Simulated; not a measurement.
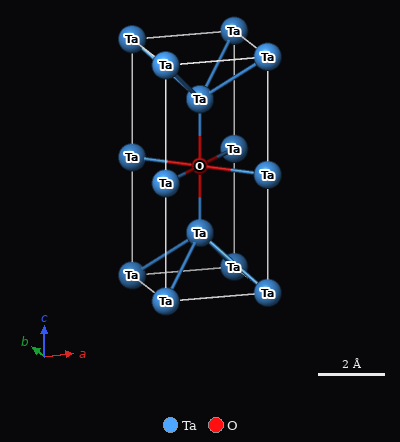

The structure (ball-and-stick view of the cell of the calculation, seen slightly off an axis). Near neighbours in the crystal (not all of them lie inside the picture): Ta has 4 O at 2.30 Å; Ta has 1 O at 2.10 Å and 4 Ta at 2.81 Å; Ta has 8 Ta at 2.81 Å; O has 6 Ta at 2.10 to 2.30 Å.

**Single-point calculation, with input and output: Ta4O**

System: Ta4O (P4/mmm, 5 atoms in the cell).
Method: DFT PBE, scalar-relativistic, plane waves, PAW, spin-polarised.

The structure derives from a Materials Project entry. It belongs to a series of runs on one base structure; here: structure listed in a database for this formula (P4/mmm, No. 123). Figures and captions count atoms from 1; the log counts them from 0 in places.

## Input file
```yaml
crystal:
  lattice:
    - [3.257497, 0.0, 0.0]
    - [0.0, 3.257497, 0.0]
    - [0.0, 0.0, 7.409341]
  atoms:
    - { symbol: Ta, position: [0.0, 0.0, 0.5], spin: 1.0 }
    - { symbol: Ta, position: [0.5, 0.5, 0.783158], spin: 1.0 }
    - { symbol: Ta, position: [0.5, 0.5, 0.216842], spin: 1.0 }
    - { symbol: Ta, position: [0.0, 0.0, 0.0], spin: 1.0 }
    - { symbol: O, position: [0.5, 0.5, 0.5] }
basis:
  ecutwfc: 420
kpoints:
  mp_grid: { grid: [6, 6, 4] }
hamiltonian:
  xc: pbe
scf:
  occupations: { method: gaussian, width: 0.1 }
  lower_state_search: "off"
output:
  forces: true
  stress: true
  eigenvalues: true
  populations: true
magnetization:
  spin_polarized: true
```

Hardware: 1 thread of Intel Xeon @ 2.50GHz (Skylake/Cascade Lake), 192 GiB of memory available, shared host.

Run as:
```bash
dft run input.yaml --threads 1 --pin off --max-ram 2560MiB --backend cpu --events-out ev --progress --plain --runs-dir out
```

## Log
```
Engine: dft, x86_64-unknown-linux-gnu
Pseudopotentials: kind: paw
Pseudopotential: Ta, paw, valence charge 13, recommended cutoff 420 eV (normal), Ta.paw
Pseudopotential: O, paw, valence charge 6, recommended cutoff 420 eV (normal), O.paw
Functional definition: PBE
  parameter kappa = 0.804
  parameter beta = 0.06672455060314922
  exchange = pbe_x(kappa = kappa, mu = beta*pi^2/3)
  correlation = pbe_c(beta = beta)
Crystal: 5 atoms, lattice volume = 78.623 Å³
Basis set: ecut = 420 eV, 1569 PW (Γ), exchange–correlation on 48×48×100 points (8 copies of the dense FFT grid, shifted against one another)
Bands: 38, of which v1, the nominal top of the filled ones, is band 29 counted from 1 (28 counted from 0)
Symmetry: 16 space group operations
Space group: P4/mmm (ITA 123), of the structure as read, at distance tolerance 4.3e-5 Å
Magnetic group: BNS 123.339 (UNI 999), of the structure as read, at distance tolerance 4.3e-5 Å
k-points: 30 of 144
Non-local potential: Ta, projectors of the file, l = 0: 3, l = 1: 2, l = 2: 2, l = 3: 1
Non-local potential: O, projectors of the file, l = 0: 2, l = 1: 2, l = 2: 1
PAW form: soft (Blöchl's): semilocal exchange-correlation on the pseudo side does not see the compensation charge
PAW one-centre angular grid: Ta, 590 points (default); XC on 64 Gauss nodes
PAW one-centre angular grid: O, 110 points (default); XC on 64 Gauss nodes
Initial density: superposition of atomic densities (chi_scale 0.1, normalization cell, long waves 24 % of neutral atoms (reshape's long-wave potential 1.24 eV rms, cloud 2.36 Å wide))
Starting moments: Σ|m| = 4 μB on 4 of 5 sites
Initial wavefunctions: pseudopotential atomic-orbital guess
Functional: x = pbe(κ = 0.804, μ = 0.2195149727645171), c = pbe(β = 0.06672455060314922)
SCF iter   1: F=—  HF=-40319.753771 eV  |F-HF|=—  |Δ(HF+E_count)|=         —  Δρ=1.26e-1 (↑1.24e-1 ↓1.26e-1)  dr2=2.34e2  dr2_m=1.22e0  M=0.525 μB ∫|m|=0.652 μB  β_m=0.30  ethr=3.10e-3  ⟨swp⟩=5.8  Hψ=9384  notcnv=0
preconditioner: auto → Kerker (q_TF=auto, 2.593 Å⁻¹)  [metal: Δε(μ)=0.025 eV  Ē_g=6.962 eV  σ=0.100 eV  W_gap=0.14  n_scr=26 (ndim 8)  ℏωp=21.4 eV  f_vac=0.000  D(μ)=2.29/eV (n_scr^D=16)]
spin=Collinear: Kerker preconditioning applied to the charge; magnetization (m = ρ↑ − ρ↓) channel mixes plain (no charge-response kernel on spin).
SCF iter   2: F=—  HF=-40306.441108 eV  |F-HF|=—  |Δ(HF+E_count)|=    1.33e1  Δρ=5.94e-2 (↑5.94e-2 ↓5.82e-2)  dr2=8.76e1  dr2_m=6.42e-1  M=0.384 μB ∫|m|=0.424 μB  β_m=0.30  ethr=3.10e-3  ⟨swp⟩=4.1  Hψ=4992  notcnv=0  defer=129
SCF iter   3: F=—  HF=-40299.360195 eV  |F-HF|=—  |Δ(HF+E_count)|=    7.08e0  Δρ=3.65e-2 (↑3.65e-2 ↓3.42e-2)  dr2=2.03e1  dr2_m=3.40e-1  M=0.244 μB ∫|m|=0.285 μB  β_m=0.30  ethr=3.10e-3  ⟨swp⟩=4.1  Hψ=4316  notcnv=0  defer=161
SCF iter   4: F=—  HF=-40297.488635 eV  |F-HF|=—  |Δ(HF+E_count)|=    1.87e0  Δρ=3.13e-2 (↑3.13e-2 ↓2.98e-2)  dr2=3.60e0  dr2_m=1.72e-1  M=0.236 μB ∫|m|=0.249 μB  β_m=0.30  ethr=3.10e-3  ⟨swp⟩=4.0  Hψ=4127  notcnv=0  defer=169
SCF iter   5: F=—  HF=-40298.299476 eV  |F-HF|=—  |Δ(HF+E_count)|=   8.11e-1  Δρ=2.60e-2 (↑2.60e-2 ↓2.53e-2)  dr2=1.68e1  dr2_m=8.87e-2  M=0.190 μB ∫|m|=0.208 μB  β_m=0.30  ethr=3.10e-3  ⟨swp⟩=3.6  Hψ=4642  notcnv=0  defer=174
SCF iter   6: F=—  HF=-40296.786069 eV  |F-HF|=—  |Δ(HF+E_count)|=    1.51e0  Δρ=9.14e-3 (↑9.11e-3 ↓9.14e-3)  dr2=5.90e-2  dr2_m=4.66e-2  M=0.151 μB ∫|m|=0.163 μB  β_m=0.30  ethr=3.10e-3  ⟨swp⟩=3.2  Hψ=3931  notcnv=0  defer=169
SCF iter   7: F=—  HF=-40296.809340 eV  |F-HF|=—  |Δ(HF+E_count)|=   2.33e-2  Δρ=7.10e-3 (↑7.10e-3 ↓6.95e-3)  dr2=2.93e-1  dr2_m=2.28e-2  M=0.162 μB ∫|m|=0.167 μB  β_m=0.30  ethr=1.02e-4  ⟨swp⟩=2.0  Hψ=3021  notcnv=0  defer=149
SCF iter   8: F=—  HF=-40296.803022 eV  |F-HF|=—  |Δ(HF+E_count)|=   6.32e-3  Δρ=5.30e-3 (↑5.30e-3 ↓5.13e-3)  dr2=1.10e-1  dr2_m=1.54e-2  M=0.058 μB ∫|m|=0.071 μB  β_m=0.30  ethr=1.02e-4  ⟨swp⟩=2.6  Hψ=3906  notcnv=0  defer=149
SCF iter   9: F=—  HF=-40296.798650 eV  |F-HF|=—  |Δ(HF+E_count)|=   4.37e-3  Δρ=3.49e-3 (↑3.49e-3 ↓3.29e-3)  dr2=9.58e-3  dr2_m=7.69e-3  M=0.056 μB ∫|m|=0.065 μB  β_m=0.30  ethr=1.02e-4  ⟨swp⟩=1.1  Hψ=2776  notcnv=0  defer=151
Mixer restart at iter 9: flushing history
spin-set hold released at iteration 9 (site moments contracting): the magnetisation degrees of freedom join the quasi-Newton model from the next iteration; the mixer history was flushed
SCF iter  10: F=—  HF=-40296.799866 eV  |F-HF|=—  |Δ(HF+E_count)|=   1.22e-3  Δρ=2.49e-3 (↑2.49e-3 ↓2.38e-3)  dr2=2.71e-3  dr2_m=4.06e-3  M=0.046 μB ∫|m|=0.053 μB  β_m=0.64  ethr=1.65e-5  ⟨swp⟩=1.1  Hψ=2122  notcnv=0  defer=151
SCF iter  11: F=—  HF=-40296.801901 eV  |F-HF|=—  |Δ(HF+E_count)|=   2.03e-3  Δρ=4.37e-4 (↑4.37e-4 ↓3.92e-4)  dr2=2.30e-4  dr2_m=1.11e-4  M=0.013 μB ∫|m|=0.016 μB  β_m=0.71  ethr=4.67e-6  ⟨swp⟩=1.9  Hψ=2483  notcnv=0  defer=151
SCF iter  12: F=—  HF=-40296.802000 eV  |F-HF|=—  |Δ(HF+E_count)|=   9.91e-5  Δρ=9.48e-5 (↑9.47e-5 ↓9.48e-5)  dr2=6.61e-6  dr2_m=5.57e-6  M=0.004 μB ∫|m|=0.006 μB  β_m=0.86  ethr=3.96e-7  ⟨swp⟩=2.0  Hψ=2540  notcnv=0  defer=151
SCF iter  13: F=—  HF=-40296.801796 eV  |F-HF|=—  |Δ(HF+E_count)|=   2.04e-4  Δρ=4.69e-5 (↑4.69e-5 ↓3.04e-5)  dr2=3.59e-6  dr2_m=6.04e-7  M=0.001 μB ∫|m|=0.002 μB  β_m=0.85  ethr=1.14e-8  ⟨swp⟩=2.0  Hψ=3636  notcnv=0  defer=151
SCF iter  14: F=—  HF=-40296.801797 eV  |F-HF|=—  |Δ(HF+E_count)|=   1.23e-6  Δρ=1.21e-5 (↑1.21e-5 ↓1.18e-5)  dr2=2.20e-7  dr2_m=5.12e-8  M=0.000 μB ∫|m|=0.001 μB  β_m=0.84  ethr=6.18e-9  ⟨swp⟩=2.0  Hψ=3252  notcnv=0  defer=151
iter 15 did not close the SCF: its close was put off for a magnetic moment that had not settled (scf_convergence_deferred on its scf_iter line)
SCF iter  15: F=-40296.801797 eV  HF=-40296.801797 eV  |F-HF|=5.77e-9  |Δ(HF+E_count)|=   7.70e-8  Δρ=6.04e-6 (↑4.94e-6 ↓6.04e-6)  dr2=2.07e-8  dr2_m=1.57e-8  M=0.000 μB ∫|m|=0.000 μB  β_m=0.92  ethr=1.72e-10  ⟨swp⟩=11.1  Hψ=10745  notcnv=0
iter 16 did not close the SCF: its close was put off for a magnetic moment that had not settled (scf_convergence_deferred on its scf_iter line)
SCF iter  16: F=-40296.801797 eV  HF=-40296.801797 eV  |F-HF|=0.00e0  |Δ(HF+E_count)|=   3.26e-8  Δρ=1.80e-6 (↑1.80e-6 ↓1.44e-6)  dr2=2.59e-9  dr2_m=1.71e-9  M=0.000 μB ∫|m|=0.000 μB  β_m=0.96  ethr=3.57e-11  ⟨swp⟩=2.0  Hψ=7489  notcnv=0
SCF iter  17: F=-40296.801797 eV  HF=-40296.801797 eV  |F-HF|=1.46e-11  |Δ(HF+E_count)|=   4.03e-9  Δρ=3.09e-7 (↑3.09e-7 ↓2.93e-7)  dr2=1.13e-10  dr2_m=5.76e-11  M=0.000 μB ∫|m|=0.000 μB  ethr=4.47e-12  ⟨swp⟩=1.0  Hψ=6226  notcnv=0
WARN: the starting moments were not kept: the SCF closed with an absolute magnetisation of 2.5e-5 μB, where they sum to 4 μB in size (4 sites). That is at most 0.1 of that sum. Measured as dr2_m measures the in/out step, that magnetisation stands 4.5e-11 eV from none, at or under the dr2_threshold of 1.0e-7 eV: it is no larger than a step whose dr2_m would equal this threshold. The system may hold no moment; this SCF shows only that its start led to no more than that. To try another start: raise the starting moments (crystal.atoms[].spin, magnetization.per_species, magnetization.initial_magnetization, or on a non-collinear deck that types none of these the spinor_matrix: blocks that start its atoms; where the total moment is fixed, keep their sum and leave initial_magnetization as it is; typed ones take the place of any that the run laid by itself, positive ones on a crystal's lanthanoids without a Hubbard term where scf.initial_density.shell_occupations: [] is typed) or, if the notice of its spin-set hold's release reads "site moments contracting" or "site moments show no strong build", lengthen the hold (scf.mixing.spin_hold: { on: { confirm: 4 } }). Each may lead to a state that holds a moment. A second SCF, from the converged charge density, with the starting moments and any scf.initial_density.shell_occupations laid on it anew, would have followed, and was not run: the deck does not ask for one (magnetization.retry_lost_moments is false, the default). To let it run, set magnetization.retry_lost_moments: true and run the deck again, where that key's refused combinations let it; where memory then withholds it, that run's warning says so.
SCF 1 converged in 17 iterations: F = -40296.801797 eV  dr2 = 1.13e-10
  greatest PAW one-centre occupation: 1.000 electrons in one spin orbital (limit 2), on the Ta atom at site 3 (counted from 0), in its partial waves of l = 0
```

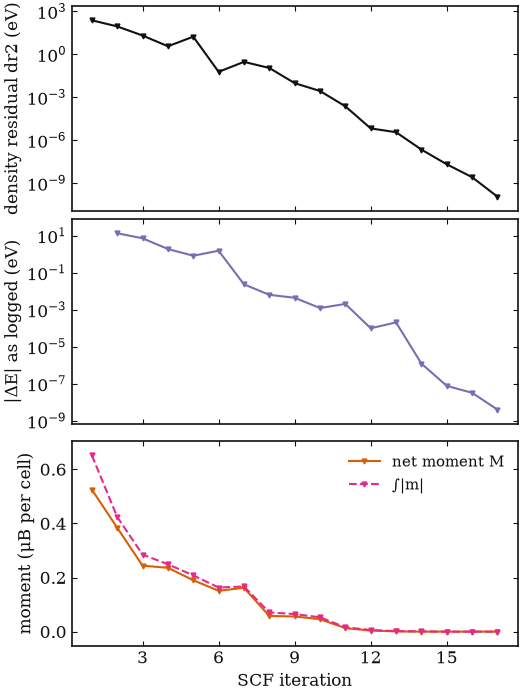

Convergence of the self-consistent field: density residual dr2, size of the energy change and magnetic moment against the SCF iteration. The residual falls unevenly and jumps up by a factor of two or more 2 times on the way down. The net moment goes from 0.5 to 0.0 μB per cell, and ∫|m| falls to zero.

```
SCF converged after 17 iterations
Magnetization: 0.0000 μB (29.0000 up, 29.0000 down)
Absolute magnetization: 0.0000 μB (∫|ρ↑−ρ↓|, with the PAW one-centre terms)
Spin contamination: 0.0000 ħ² per cell (⟨S²⟩ above its minimum at these occupations)
Per-site moments (μB) at R_I (Å): [(6.590367921531044e-6, 0.9501517650878694), (-2.044012721006447e-6, 0.865430848787175), (-2.0440127210031676e-6, 0.865430848787175), (-1.2576575081099753e-8, 1.1584559907900172), (5.229309065118623e-7, 0.865430848787175)]
Free energy (F): -40296.801797 eV
Harris-Foulkes:  -40296.801797 eV  (|F-HF|=1.46e-11)
Internal energy: -40296.789829 eV  (E = F + TS)
E sigma→0 (E₀):  -40296.795813 eV
Entropy (-TS):   -0.011968 eV (-2.394 meV/atom)
Fermi energy:    18.793730 eV
--- Per-component energies (eV) ---
  E_band       = -414.553889
  E_kinetic    = 1640.450889
  E_local      = -2520.334305  (includes V_loc(G=0)·N_el)
  E_nonlocal   = 106.222978
  E_hartree    = 878.617539
  E_xc         = -947.512885
  E_vxc        = -910.326041  (∫ρ·V_xc dr)
  E_paw        = -33744.705010  (= ΣΔE_a)
  E_vpaw       = -487.805501  (= ΣTr[D̂ρ^β])
  E_aug_tail   = 0.003115  (compensation charges beyond the density's cutoff)
  E_ewald      = -5709.532150
  E_smearing   = -0.011968  (= −TS)
  E_closure    = 0.000000  (closes the sum)
  Σ components = -40296.801797   (vs F -40296.801797, Δ=0.00e0)
--- Forces (eV/Å), atoms counted from 1 ---
  atom   1  Ta    -0.00000000     0.00000000     0.00000000
  atom   2  Ta     0.00000000     0.00000000    -0.14711054
  atom   3  Ta     0.00000000     0.00000000     0.14711054
  atom   4  Ta    -0.00000000    -0.00000000     0.00000000
  atom   5  O      0.00000000     0.00000000     0.00000000
  max |Σ_I F_I| component: 2.07e-29 eV/Å
--- Stress (GPa, compression-positive) ---
       -0.667342       0.000000       0.000000
        0.000000      -0.667342       0.000000
        0.000000       0.000000      -0.800208
  P = ⅓ Tr σ = -0.7116 GPa (-7.116 kbar)
--- Band table (eV; the first three rows and the last of 60) ---
  k-point 0 ↑: bands = ["-50.1017", "-49.0189", "-49.0040", "-48.2473", "-16.6655", "-16.6655", "-16.3802", "-15.8351", "-15.7153", "-15.5248", "-15.5248", "-15.3907", "-15.3907", "-14.8285", "-14.5481", "-14.5481", "-3.3096", "10.5739", "11.3324", "11.9544", "11.9544", "14.4032", "14.5627", "14.5979", "16.2043", "17.1934", "18.3356", "18.3356", "18.6118", "19.3238", "19.7880", "19.7880", "20.0855", "20.4342", "20.4342", "20.4426", "21.1933", "21.6308"]
  k-point 1 ↑: bands = ["-50.1017", "-49.0192", "-49.0038", "-48.2473", "-16.6653", "-16.6653", "-16.3846", "-15.8273", "-15.7108", "-15.5290", "-15.5290", "-15.3863", "-15.3863", "-14.8378", "-14.5485", "-14.5485", "-3.3010", "10.2132", "11.8520", "11.9564", "11.9564", "13.7737", "14.6983", "15.0039", "15.7084", "17.7499", "18.3032", "18.3032", "18.8357", "19.4278", "19.5502", "19.5502", "20.1693", "20.3908", "20.9053", "20.9389", "20.9389", "21.8831"]
  k-point 2 ↑: bands = ["-50.1017", "-49.0194", "-49.0035", "-48.2473", "-16.6651", "-16.6651", "-16.3889", "-15.8201", "-15.7057", "-15.5329", "-15.5329", "-15.3822", "-15.3822", "-14.8473", "-14.5488", "-14.5488", "-3.2923", "9.9856", "11.9587", "11.9587", "12.5014", "13.0584", "15.0668", "15.1265", "15.2665", "18.2162", "18.2690", "18.2690", "18.9924", "19.4259", "19.4259", "19.6674", "19.8049", "20.5649", "20.8635", "21.4478", "21.4478", "22.1010"]
  k-point 29 ↓: bands = ["-50.0816", "-48.9912", "-48.9857", "-48.2387", "-16.9004", "-16.9004", "-16.2680", "-15.8527", "-15.8527", "-15.7343", "-15.6547", "-15.5822", "-15.5822", "-14.9276", "-14.6531", "-14.6531", "-3.0644", "10.7400", "11.0098", "11.0098", "15.0319", "15.4653", "15.5447", "15.5447", "16.0241", "17.0438", "17.0438", "18.7695", "18.7695", "20.5088", "20.6811", "20.6811", "21.7117", "22.0485", "23.1550", "23.2906", "23.2956", "23.3749"]
--- Löwdin populations: 5 sites ---
  site symbol       q [e]    m [muB]
     0     Ta     12.5713     0.0000
     1     Ta     12.7322    -0.0000
     2     Ta     12.7322    -0.0000
     3     Ta     12.9839     0.0000
     4      O      6.5612     0.0000
  spilling = 0.007228 (of n_electrons = 58.000000)
```

## File populations.tsv
```
# site	symbol	l	j	q_up	q_dn
# orbitals = lowdin
# n_electrons = 58.000000
# spilling = 0.007228
0	Ta	0_5S	-	0.983225	0.983225
0	Ta	0_6S	-	0.321387	0.321386
0	Ta	1_5P	-	2.992512	2.992512
0	Ta	2_5D	-	1.988511	1.988498
1	Ta	0_5S	-	0.977231	0.977231
1	Ta	0_6S	-	0.408907	0.408907
1	Ta	1_5P	-	2.991640	2.991640
1	Ta	2_5D	-	1.988301	1.988306
2	Ta	0_5S	-	0.977231	0.977231
2	Ta	0_6S	-	0.408907	0.408907
2	Ta	1_5P	-	2.991640	2.991640
2	Ta	2_5D	-	1.988301	1.988306
3	Ta	0_5S	-	0.972344	0.972344
3	Ta	0_6S	-	0.427634	0.427634
3	Ta	1_5P	-	2.986118	2.986118
3	Ta	2_5D	-	2.105873	2.105872
4	O	0_2S	-	0.845324	0.845324
4	O	1_2P	-	2.435300	2.435300
```

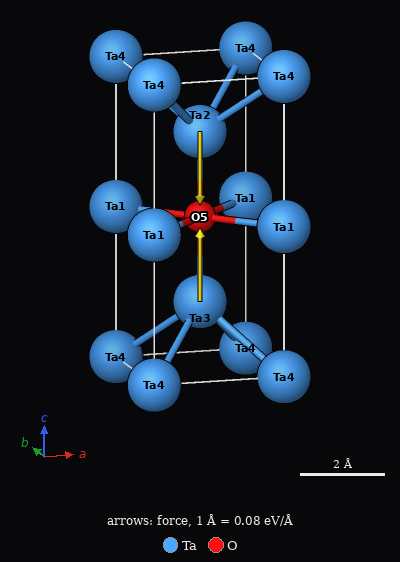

Forces on the atoms as yellow arrows (ball-and-stick view of the cell of the calculation, seen at an oblique angle; atoms are numbered from 1 in the order of the input). The largest act on Ta2, Ta3 (0.15 eV/Å). The geometry is not a stationary point of this energy.

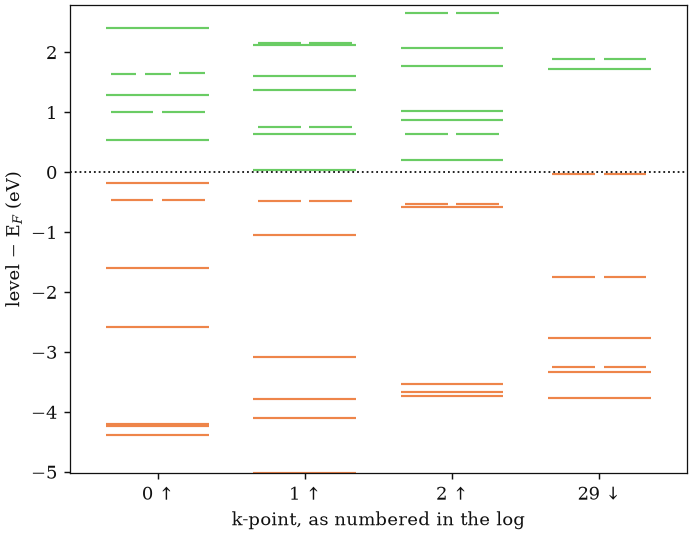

Kohn–Sham levels near the Fermi level (dotted) at the few k-points that the log prints; levels within 0.02 eV of each other stand side by side. The system is metallic on the full mesh.

## Results in brief

- outcome: converged
- space group (tolerance 0.01 Å): P4/mmm (123)
- electrons treated: 58
- free energy: −40296.8018 eV
- Fermi energy: 18.794 eV
- gap on the k-point mesh: none (metallic)
- net moment of the cell: 0.00 μB
- integrated absolute moment: 0.00 μB
- pressure: −0.71 GPa
- largest force (length of the vector): 0.147 eV/Å
- wall time: 28 s
- peak memory: 0.48 GiB

## Remarks

The program warns: some starting moments were not kept. Spin–orbit coupling is left out, which matters for Ta.
